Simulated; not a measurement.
**O_i (4-fold void) in LiTaO3 (R3c), charge 0**

Wanted: the geometry of O_i (4-fold void) at charge 0 in LiTaO3 (R3c), and the states that it brings. We take a cell of 80 host atoms with 1 O put in.

Main program and level: unnamed code; plane-wave PAW DFT, PBEsol; relaxation and single points of a defect supercell.

**1. The starting structure**

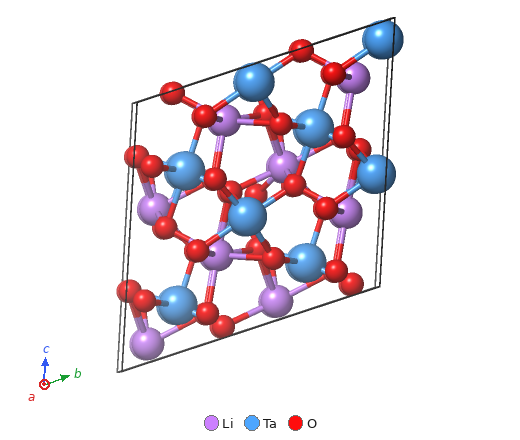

The cell as given, slightly off an axis (lithium purple, tantalum blue, oxygen red).

The cell holds 81 atoms: 16 Li, 16 Ta and 49 O. Its edges and angles: a = 10.934 Å, b = 10.934 Å, c = 10.934 Å, α = 56.1°, β = 56.1°, γ = 56.1°. It derives from LiTaO3 (space group R3c). Nearest the centre at fractional (0.372, 0.286, 0.319): O81 at 0.00 Å, Li2 at 1.86 Å, O10 at 1.87 Å, O5 at 1.87 Å, O48 at 1.89 Å, Ta4 at 2.14 Å, O9 at 2.39 Å, O27 at 2.45 Å.

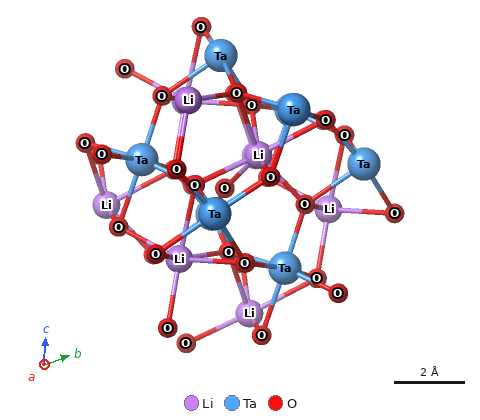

The atoms within 5 Å of the centre.

The host's dielectric constants go in as inputs: (5.06, 5.06, 5.17) for the electrons alone, (42.66, 42.66, 37.55) with the ions, from a response run on this crystal (DFPT, PBEsol) at that run's own cell.

The cell's shortest repeat is 10.3 Å.

The total moment is held at 2 μB.

**2. Geometry, PBEsol**

Each atom starts 0.05 Å or so off its site in a random direction. Forces are taken at one point at (¼, ¼, ¼). The moment is locked at 2 μB to get this spin state; other moments, where tried, are runs of their own.

The input, q0_M2.relax/input.yaml:

```yaml
crystal:
  lattice:
    - [5.13920616, 2.96712202, 9.18299694]
    - [-5.13920616, 2.96712202, 9.18299694]
    - [0.0, -5.93424415, 9.18299691]
  atoms:
    - { symbol: Li, position: [0.14120164, 0.14120164, 0.14120164] }
    - { symbol: Li, position: [0.39120164, 0.39120164, 0.39120164] }
    - { symbol: Ta, position: [0.49959563, 0.49959563, 0.49959563] }
    - { symbol: Ta, position: [0.24959563, 0.24959563, 0.24959563] }
    - { symbol: O, position: [0.43227095, 0.30853345, 0.11249782] }
    - { symbol: O, position: [0.18227095, 0.36249782, 0.05853345] }
    - { symbol: O, position: [0.36249782, 0.05853345, 0.18227095] }
    - { symbol: O, position: [0.05853345, 0.18227095, 0.36249782] }
    - { symbol: O, position: [0.11249782, 0.43227095, 0.30853345] }
    - { symbol: O, position: [0.30853345, 0.11249782, 0.43227095] }
    - { symbol: Li, position: [0.14120164, 0.14120164, 0.64120164] }
    - { symbol: Li, position: [0.39120164, 0.39120164, 0.89120164] }
    - { symbol: Ta, position: [0.49959563, 0.49959563, 0.99959563] }
    - { symbol: Ta, position: [0.24959563, 0.24959563, 0.74959563] }
    - { symbol: O, position: [0.43227095, 0.30853345, 0.61249782] }
    - { symbol: O, position: [0.18227095, 0.36249782, 0.55853345] }
    - { symbol: O, position: [0.36249782, 0.05853345, 0.68227095] }
    - { symbol: O, position: [0.05853345, 0.18227095, 0.86249782] }
    - { symbol: O, position: [0.11249782, 0.43227095, 0.80853345] }
    - { symbol: O, position: [0.30853345, 0.11249782, 0.93227095] }
    - { symbol: Li, position: [0.14120164, 0.64120164, 0.14120164] }
    - { symbol: Li, position: [0.39120164, 0.89120164, 0.39120164] }
    - { symbol: Ta, position: [0.49959563, 0.99959563, 0.49959563] }
    - { symbol: Ta, position: [0.24959563, 0.74959563, 0.24959563] }
    - { symbol: O, position: [0.43227095, 0.80853345, 0.11249782] }
    - { symbol: O, position: [0.18227095, 0.86249782, 0.05853345] }
    - { symbol: O, position: [0.36249782, 0.55853345, 0.18227095] }
    - { symbol: O, position: [0.05853345, 0.68227095, 0.36249782] }
    - { symbol: O, position: [0.11249782, 0.93227095, 0.30853345] }
    - { symbol: O, position: [0.30853345, 0.61249782, 0.43227095] }
    - { symbol: Li, position: [0.14120164, 0.64120164, 0.64120164] }
    - { symbol: Li, position: [0.39120164, 0.89120164, 0.89120164] }
    - { symbol: Ta, position: [0.49959563, 0.99959563, 0.99959563] }
    - { symbol: Ta, position: [0.24959563, 0.74959563, 0.74959563] }
    - { symbol: O, position: [0.43227095, 0.80853345, 0.61249782] }
    - { symbol: O, position: [0.18227095, 0.86249782, 0.55853345] }
    - { symbol: O, position: [0.36249782, 0.55853345, 0.68227095] }
    - { symbol: O, position: [0.05853345, 0.68227095, 0.86249782] }
    - { symbol: O, position: [0.11249782, 0.93227095, 0.80853345] }
    - { symbol: O, position: [0.30853345, 0.61249782, 0.93227095] }
    - { symbol: Li, position: [0.64120164, 0.14120164, 0.14120164] }
    - { symbol: Li, position: [0.89120164, 0.39120164, 0.39120164] }
    - { symbol: Ta, position: [0.99959563, 0.49959563, 0.49959563] }
    - { symbol: Ta, position: [0.74959563, 0.24959563, 0.24959563] }
    - { symbol: O, position: [0.93227095, 0.30853345, 0.11249782] }
    - { symbol: O, position: [0.68227095, 0.36249782, 0.05853345] }
    - { symbol: O, position: [0.86249782, 0.05853345, 0.18227095] }
    - { symbol: O, position: [0.55853345, 0.18227095, 0.36249782] }
    - { symbol: O, position: [0.61249782, 0.43227095, 0.30853345] }
    - { symbol: O, position: [0.80853345, 0.11249782, 0.43227095] }
    - { symbol: Li, position: [0.64120164, 0.14120164, 0.64120164] }
    - { symbol: Li, position: [0.89120164, 0.39120164, 0.89120164] }
    - { symbol: Ta, position: [0.99959563, 0.49959563, 0.99959563] }
    - { symbol: Ta, position: [0.74959563, 0.24959563, 0.74959563] }
    - { symbol: O, position: [0.93227095, 0.30853345, 0.61249782] }
    - { symbol: O, position: [0.68227095, 0.36249782, 0.55853345] }
    - { symbol: O, position: [0.86249782, 0.05853345, 0.68227095] }
    - { symbol: O, position: [0.55853345, 0.18227095, 0.86249782] }
    - { symbol: O, position: [0.61249782, 0.43227095, 0.80853345] }
    - { symbol: O, position: [0.80853345, 0.11249782, 0.93227095] }
    - { symbol: Li, position: [0.64120164, 0.64120164, 0.14120164] }
    - { symbol: Li, position: [0.89120164, 0.89120164, 0.39120164] }
    - { symbol: Ta, position: [0.99959563, 0.99959563, 0.49959563] }
    - { symbol: Ta, position: [0.74959563, 0.74959563, 0.24959563] }
    - { symbol: O, position: [0.93227095, 0.80853345, 0.11249782] }
    - { symbol: O, position: [0.68227095, 0.86249782, 0.05853345] }
    - { symbol: O, position: [0.86249782, 0.55853345, 0.18227095] }
    - { symbol: O, position: [0.55853345, 0.68227095, 0.36249782] }
    - { symbol: O, position: [0.61249782, 0.93227095, 0.30853345] }
    - { symbol: O, position: [0.80853345, 0.61249782, 0.43227095] }
    - { symbol: Li, position: [0.64120164, 0.64120164, 0.64120164] }
    - { symbol: Li, position: [0.89120164, 0.89120164, 0.89120164] }
    - { symbol: Ta, position: [0.99959563, 0.99959563, 0.99959563] }
    - { symbol: Ta, position: [0.74959563, 0.74959563, 0.74959563] }
    - { symbol: O, position: [0.93227095, 0.80853345, 0.61249782] }
    - { symbol: O, position: [0.68227095, 0.86249782, 0.55853345] }
    - { symbol: O, position: [0.86249782, 0.55853345, 0.68227095] }
    - { symbol: O, position: [0.55853345, 0.68227095, 0.86249782] }
    - { symbol: O, position: [0.61249782, 0.93227095, 0.80853345] }
    - { symbol: O, position: [0.80853345, 0.61249782, 0.93227095] }
    - { symbol: O, position: [0.37181, 0.285581, 0.319469] }
  host:
    repeats: [2, 2, 2]
    atoms:
      - { symbol: Li, position: [0.28240328, 0.28240328, 0.28240328] }
      - { symbol: Li, position: [0.78240328, 0.78240328, 0.78240328] }
      # ... 8 more atoms of the perfect host
basis:
  ecutwfc: 420
  xc_grid: 2
hamiltonian:
  xc: pbesol
kpoints:
  mp_grid: { grid: [1, 1, 1], shift: [0.25, 0.25, 0.25] }
magnetization:
  spin_polarized: true
  initial_magnetization: 2
  spin_locking: { lock_magnetization: hard }
scf:
  occupations: { method: fixed }
  max_iter: 60
output:
  forces: true
  charged_corrections:
    epsilon: [5.06, 5.06, 5.17]
    static_epsilon: [42.66, 42.66, 37.55]
    defect_position: [0.37181, 0.285581, 0.319469]
relax:
  f_tol: 0.02
  max_steps: 80
  random_displacement: { amplitude: 0.05, seed: 9950 }
checkpoint:
  write: "../q0_M2.relax.run"
  compress: false
  write_wavefunctions: true
  write_every: 100000
```

Started as:

```bash
$ dft run input.yaml --threads 4 --pin off --max-ram 14131MiB --backend cpu --events-out ev --progress --plain --runs-dir out
```

Numbers of over 12 decimals in the logs are rounded to 6 here.

Output:

```text
[... repeated set-up lines and file paths are left out, and long positions are rounded to six places ...]
Engine: dft, aarch64-unknown-linux-gnu
Pseudopotentials: kind: paw
Pseudopotential: Li, paw, valence charge 3, recommended cutoff 420 eV (normal), Li.paw
Pseudopotential: Ta, paw, valence charge 13, recommended cutoff 420 eV (normal), Ta.paw
Pseudopotential: O, paw, valence charge 6, recommended cutoff 420 eV (normal), O.paw
Functional definition: PBEsol
  exchange = pbesol_x
  correlation = pbesol_c
Crystal: 81 atoms, lattice volume = 840.170 Å³
Basis set: ecut = 420 eV, 16399 PW (Γ), exchange–correlation on 150×150×150 points (8 copies of the dense FFT grid, shifted against one another)
Bands: 357, of which v1, the nominal top of the filled ones, is band 275 counted from 1 (274 counted from 0)
Symmetry: 1 space group operations
k-points: 1
Non-local potential: Li, projectors of the file, l = 0: 3, l = 1: 2, l = 2: 1
Non-local potential: Ta, projectors of the file, l = 0: 3, l = 1: 2, l = 2: 2, l = 3: 1
Non-local potential: O, projectors of the file, l = 0: 2, l = 1: 2, l = 2: 1
PAW form: soft (Blöchl's): semilocal exchange-correlation on the pseudo side does not see the compensation charge
PAW frozen core: Ta, regenerated for the run's functional, and the local potential with it (the file was generated under x = pbe(κ = 0.804, μ = 0.219515), c = pbe(β = 0.066725))
PAW frozen core: O, regenerated for the run's functional, and the local potential with it (the file was generated under x = pbe(κ = 0.804, μ = 0.219515), c = pbe(β = 0.066725))
PAW one-centre angular grid: Li, 110 points (default); XC on 64 Gauss nodes
PAW one-centre angular grid: Ta, 590 points (default); XC on 64 Gauss nodes
PAW one-centre angular grid: O, 110 points (default); XC on 64 Gauss nodes
Initial density: superposition of atomic densities (chi_scale 0.1, normalization cell, long waves kept (reshape's long-wave potential 0.21 eV rms))
Starting moments: Σ|m| = 2 μB on 81 of 81 sites
Initial wavefunctions: pseudopotential atomic-orbital guess
Functional: x = pbesol(κ = 0.804, μ = 0.123457), c = pbesol(β = 0.046)
SCF iter   1: F=—  HF=-187729.524506 eV  |F-HF|=—  |Δ(HF+E_count)|=         —  Δρ=4.30e-2 (↑3.87e-2 ↓4.30e-2)  dr2=7.58e1  dr2_m=1.10e-1  M=2.000 μB ∫|m|=2.011 μB  β_m=0.30  ethr=3.10e-3  ⟨swp⟩=4.0  Hψ=2158  notcnv=0  defer=156
preconditioner: auto → Resta (q_TF=auto, 2.542 Å⁻¹)  ε∞=4.9  [insulator: Δε(μ)=0.009 eV  Ē_g=12.770 eV  n_scr=234 (ndim 8)  ℏωp=25.3 eV  f_vac=0.000  ε∞_Penn≈4.9]
spin=Collinear: Resta preconditioning applied to the charge; magnetization (m = ρ↑ − ρ↓) channel mixes plain (no charge-response kernel on spin).
SCF iter   2: F=—  HF=-187724.176667 eV  |F-HF|=—  |Δ(HF+E_count)|=    5.35e0  Δρ=3.26e-2 (↑3.26e-2 ↓2.70e-2)  dr2=1.77e1  dr2_m=1.23e0  M=2.000 μB ∫|m|=2.051 μB  β_m=0.31  ethr=3.10e-3  ⟨swp⟩=3.5  Hψ=1141  notcnv=0  defer=157
SCF iter   3: F=—  HF=-187722.335479 eV  |F-HF|=—  |Δ(HF+E_count)|=    1.84e0  Δρ=2.12e-2 (↑2.05e-2 ↓2.12e-2)  dr2=5.94e0  dr2_m=1.28e0  M=2.000 μB ∫|m|=2.057 μB  β_m=0.47  ethr=3.10e-3  ⟨swp⟩=2.5  Hψ=1130  notcnv=0  defer=157
SCF iter   4: F=—  HF=-187722.373758 eV  |F-HF|=—  |Δ(HF+E_count)|=   3.83e-2  Δρ=1.21e-2 (↑9.73e-3 ↓1.21e-2)  dr2=2.78e0  dr2_m=2.22e-1  M=2.000 μB ∫|m|=2.092 μB  β_m=0.55  ethr=1.08e-3  ⟨swp⟩=2.5  Hψ=1135  notcnv=0  defer=157
SCF iter   5: F=—  HF=-187722.264502 eV  |F-HF|=—  |Δ(HF+E_count)|=   1.09e-1  Δρ=5.16e-3 (↑4.37e-3 ↓5.16e-3)  dr2=9.56e-1  dr2_m=1.39e-2  M=2.000 μB ∫|m|=2.188 μB  β_m=0.50  ethr=5.06e-4  ⟨swp⟩=2.5  Hψ=1050  notcnv=0  defer=155
SCF iter   6: F=—  HF=-187722.159295 eV  |F-HF|=—  |Δ(HF+E_count)|=   1.05e-1  Δρ=3.39e-3 (↑3.39e-3 ↓1.70e-3)  dr2=3.06e-1  dr2_m=1.92e-2  M=2.000 μB ∫|m|=2.201 μB  β_m=0.68  ethr=1.74e-4  ⟨swp⟩=2.0  Hψ=952  notcnv=0  defer=157
SCF iter   7: F=—  HF=-187722.143365 eV  |F-HF|=—  |Δ(HF+E_count)|=   1.59e-2  Δρ=1.86e-3 (↑1.86e-3 ↓1.04e-3)  dr2=7.70e-2  dr2_m=6.78e-3  M=2.000 μB ∫|m|=2.183 μB  β_m=0.73  ethr=5.56e-5  ⟨swp⟩=3.0  Hψ=913  notcnv=0  defer=160
SCF iter   8: F=—  HF=-187722.140059 eV  |F-HF|=—  |Δ(HF+E_count)|=   3.31e-3  Δρ=6.12e-4 (↑6.12e-4 ↓5.86e-4)  dr2=6.98e-3  dr2_m=1.21e-3  M=2.000 μB ∫|m|=2.165 μB  β_m=0.77  ethr=1.40e-5  ⟨swp⟩=2.5  Hψ=1132  notcnv=0  defer=160
SCF iter   9: F=—  HF=-187722.140891 eV  |F-HF|=—  |Δ(HF+E_count)|=   8.32e-4  Δρ=3.45e-4 (↑3.45e-4 ↓3.26e-4)  dr2=2.71e-3  dr2_m=3.37e-4  M=2.000 μB ∫|m|=2.160 μB  β_m=0.71  ethr=1.27e-6  ⟨swp⟩=2.0  Hψ=956  notcnv=0  defer=160
SCF iter  10: F=—  HF=-187722.140821 eV  |F-HF|=—  |Δ(HF+E_count)|=   6.95e-5  Δρ=1.38e-4 (↑8.61e-5 ↓1.38e-4)  dr2=3.26e-4  dr2_m=2.54e-5  M=2.000 μB ∫|m|=2.155 μB  β_m=0.70  ethr=4.93e-7  ⟨swp⟩=2.0  Hψ=956  notcnv=0  defer=160
SCF iter  11: F=—  HF=-187722.140808 eV  |F-HF|=—  |Δ(HF+E_count)|=   1.37e-5  Δρ=5.36e-5 (↑4.59e-5 ↓5.36e-5)  dr2=6.38e-5  dr2_m=2.32e-6  M=2.000 μB ∫|m|=2.155 μB  β_m=0.63  ethr=5.93e-8  ⟨swp⟩=2.0  Hψ=954  notcnv=0  defer=160
SCF iter  12: F=-187722.140802 eV  HF=-187722.140803 eV  |F-HF|=9.74e-7  |Δ(HF+E_count)|=   4.79e-6  Δρ=1.86e-5 (↑1.67e-5 ↓1.86e-5)  dr2=7.80e-6  dr2_m=4.60e-7  M=2.000 μB ∫|m|=2.155 μB  ethr=1.82e-9  ⟨swp⟩=2.0  Hψ=2136  notcnv=0
SCF 1 converged in 12 iterations: F = -187722.140802 eV  dr2 = 7.80e-6
  greatest PAW one-centre occupation: 1.000 electrons in one spin orbital (limit 2), on the Li atom at site 1 (counted from 0), in its partial waves of l = 0
relax step   1: F+E_penalty+E_count = -187722.14080183 eV  Δ(F+E_penalty+E_count) = +0.000e0 eV  max|allowed force component| = 5.380e0 eV/Å  Δτ_max = 0.0000 Å  (12 SCF iters, dr2 threshold 1.00e-5 eV, accepted)
[...]
relax step   2: F+E_penalty+E_count = -187725.09776400 eV  Δ(F+E_penalty+E_count) = -2.957e0 eV  max|allowed force component| = 1.339e0 eV/Å  Δτ_max = 0.1982 Å  (7 SCF iters, dr2 threshold 1.00e-4 eV, accepted)
relax step   3: F+E_penalty+E_count = -187725.54569475 eV  Δ(F+E_penalty+E_count) = -4.479e-1 eV  max|allowed force component| = 5.568e-1 eV/Å  Δτ_max = 0.2000 Å  (7 SCF iters, dr2 threshold 1.00e-4 eV, accepted)
relax step   4: F+E_penalty+E_count = -187725.60851500 eV  Δ(F+E_penalty+E_count) = -6.282e-2 eV  max|allowed force component| = 2.440e-1 eV/Å  Δτ_max = 0.1076 Å  (8 SCF iters, dr2 threshold 1.94e-5 eV, accepted)
relax step   5: F+E_penalty+E_count = -187725.65243583 eV  Δ(F+E_penalty+E_count) = -4.392e-2 eV  max|allowed force component| = 1.468e-1 eV/Å  Δτ_max = 0.0662 Å  (7 SCF iters, dr2 threshold 1.03e-5 eV, accepted)
relax step   6: F+E_penalty+E_count = -187725.66459653 eV  Δ(F+E_penalty+E_count) = -1.216e-2 eV  max|allowed force component| = 2.840e-1 eV/Å  Δτ_max = 0.0639 Å  (8 SCF iters, dr2 threshold 4.14e-6 eV, accepted)
relax step   7: F+E_penalty+E_count = -187725.66955617 eV  Δ(F+E_penalty+E_count) = -4.960e-3 eV  max|allowed force component| = 3.299e-2 eV/Å  Δτ_max = 0.0221 Å  (5 SCF iters, dr2 threshold 2.92e-5 eV, accepted)
relax step   8: F+E_penalty+E_count = -187725.66956542 eV  Δ(F+E_penalty+E_count) = -9.250e-6 eV  max|allowed force component| = 3.325e-2 eV/Å  Δτ_max = 0.0000 Å  (6 SCF iters, accepted)
[...]
relax step   9: F+E_penalty+E_count = -187725.67092465 eV  Δ(F+E_penalty+E_count) = -1.359e-3 eV  max|allowed force component| = 1.575e-2 eV/Å  Δτ_max = 0.0137 Å  (8 SCF iters, accepted)
NSCF: frozen V_eff on 1 k-points
the band table was solved once a step of the walk had ended and its energy, with any forces and stress, was formed, with the checks that follow a solve (3091 applications of the Hamiltonian). They found nothing against the state; [...]
SCF converged after 8 iterations
Stability checked in part: among states of this total moment the steps that led to this state did not find it unstable. No probe was made; neither looks for a lower state of another moment (fixed_total_moment; see scf.lower_state_search)
Magnetization: 2.0000 μB (276.0000 up, 274.0000 down)
Absolute magnetization: 2.2312 μB (∫|ρ↑−ρ↓|, with the PAW one-centre terms)
Spin contamination: 0.0093 ħ² per cell (⟨S²⟩ above its minimum at these occupations)
Per-site moments (μB) at R_I (Å): [(1.3383352410274028e-6, 0.845108), (-0.00225331, 0.783960), (-1.4102928866719363e-5, 0.785917), [... 78 left out ...]
Free energy (F): -187725.670925 eV
Harris-Foulkes:  -187725.670925 eV  (|F-HF|=2.21e-9)
Internal energy: -187725.670925 eV  (E = F + TS)
E sigma→0 (E₀):  -187725.670925 eV
Fermi energy:    8.166258 (↑ 8.016074, ↓ 8.166258) eV
--- Per-component energies (eV) ---
  E_band       = -4655.419849
  E_kinetic    = 14750.615967
  E_local      = -31798.015025  (includes V_loc(G=0)·N_el)
  E_nonlocal   = 2114.053061
  E_hartree    = 11061.443666
  E_xc         = -7206.545142
  E_vxc        = -8055.394475  (∫ρ·V_xc dr)
  E_paw        = -140148.515478  (= ΣΔE_a)
  E_vpaw       = -3789.688706  (= ΣTr[D̂ρ^β])
  E_aug_tail   = 0.123426  (compensation charges beyond the density's cutoff)
  E_ewald      = -36503.978852
  E_core_change = 5.147451  (= ΣΔE_core)
  E_smearing   = -0.000000  (= −TS)
  E_closure    = 0.000000  (closes the sum)
  Σ components = -187725.670925   (vs F -187725.670925, Δ=0.00e0)
--- Forces (eV/Å), atoms counted from 1 ---
  atom   1  Li     0.00074840     0.00227598     0.00290799
  atom   2  Li     0.00028034     0.00046320     0.01574919
  [... 1 atom left out ...]
  atom   4  Ta     0.00994673     0.00493883    -0.01561293
  atom   5  O     -0.00160166     0.00702903     0.00229013
  [... 3 atoms left out ...]
  atom   9  O     -0.00119779     0.00525567     0.01108614
  atom  10  O      0.01052926    -0.00038418    -0.00324936
  [... 5 atoms left out ...]
  atom  16  O      0.00068021    -0.00191577    -0.00199416
  [... 10 atoms left out ...]
  atom  27  O      0.00317985     0.00334345    -0.00133564
  [... 13 atoms left out ...]
  atom  41  Li    -0.00513109    -0.00505040     0.00185278
  [... 6 atoms left out ...]
  atom  48  O      0.00065599    -0.00706807    -0.00788249
  [... 32 atoms left out ...]
  atom  81  O      0.00023642     0.00422144     0.01499210
  max |Σ_I F_I| component: 3.36e-5 eV/Å
--- Band table (eV) ---
  k-point 0 ↑: bands = ["-59.1295", "-59.0797", "-59.0780", "-59.0776", [... 349 left out ...] "18.1796", "18.1811", "18.2452", "18.2594"]
  k-point 0 ↓: bands = ["-59.1513", "-59.0813", "-59.0795", "-59.0791", [... 349 left out ...] "18.1908", "18.2011", "18.2530", "18.2755"]
--- Relaxed structure (9 steps of the walk, 9 accepted, 0 SCFs on fresh bases) ---
  F+E_penalty+E_count = -187725.67092465 eV   max|allowed force component| = 1.575e-2 eV/Å
  atoms:
    - { symbol: Li, position: [0.143939, 0.143419, 0.143854] }
    - { symbol: Li, position: [0.395231, 0.394447, 0.394831] }
    [... 1 atom left out ...]
    - { symbol: Ta, position: [0.253287, 0.253312, 0.253316] }
    - { symbol: O, position: [0.444012, 0.303603, 0.088973] }
    [... 3 atoms left out ...]
    - { symbol: O, position: [0.088597, 0.443655, 0.303856] }
    - { symbol: O, position: [0.303827, 0.088742, 0.444015] }
    [... 5 atoms left out ...]
    - { symbol: O, position: [0.169560, 0.365900, 0.569747] }
    [... 10 atoms left out ...]
    - { symbol: O, position: [0.366275, 0.569079, 0.169693] }
    [... 13 atoms left out ...]
    - { symbol: Li, position: [0.645238, 0.139191, 0.138593] }
    [... 6 atoms left out ...]
    - { symbol: O, position: [0.570279, 0.169010, 0.366096] }
    [... 32 atoms left out ...]
    - { symbol: O, position: [0.326026, 0.325145, 0.326381] }
```

Wall time 5.2 min (4 threads of Arm Neoverse V1, shared host); peak memory 3.5 GiB.

[end of part 1 of 2]

[Logs are printed without paths, hosts, clocks, repeated set-up lines and the standing remarks that a program may print on its own settings, such as how far it seeks lower states.]

[Hosts, paths, dates, database ids (printed as entryN), source tags and the programs' standing remarks are cut or masked in the printed files.]

[A defect's name tells the site on which it was built; relaxed atoms can leave that site.]

[For some hosts the program warned that the k-mesh of the response run may be too coarse for force constants and the static dielectric constant; such warnings are not shown here.]
